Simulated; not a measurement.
# Re on the W site in Na₂WO₄: how the atoms around it move

Re on the W site in Na₂WO₄, a crystal with space group Fd3̄m: charge state +1, in a supercell of 56 atoms. The atoms were relaxed with PBEsol.

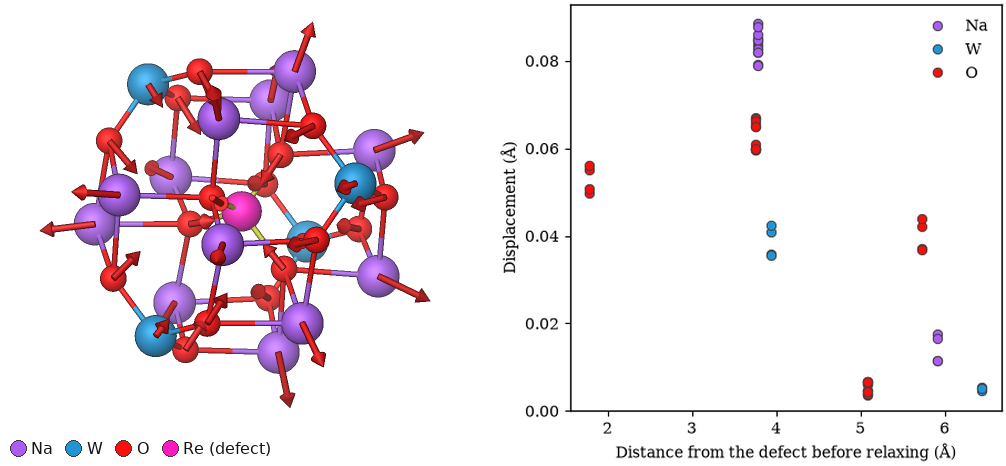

Left: the surroundings of the defect before relaxing, with arrows 17 times as long as the displacements. Right: how far each other atom moves.

The nearest neighbours of the Re atom are four O. Their distance from it shrinks from 1.79 to 1.73 Å on average. The largest displacement of another atom is 0.09 Å; beyond 4.6 Å, half the shortest distance between a defect and its periodic image, no atom moves by more than 0.05 Å.

Run time: 17 s on 4 threads of Arm Neoverse V2, shared host (relaxation of atoms, PBEsol, Na16ReW7O32, 56 atoms, charge +1, k-mesh 1×1×1, cutoff 420 eV).
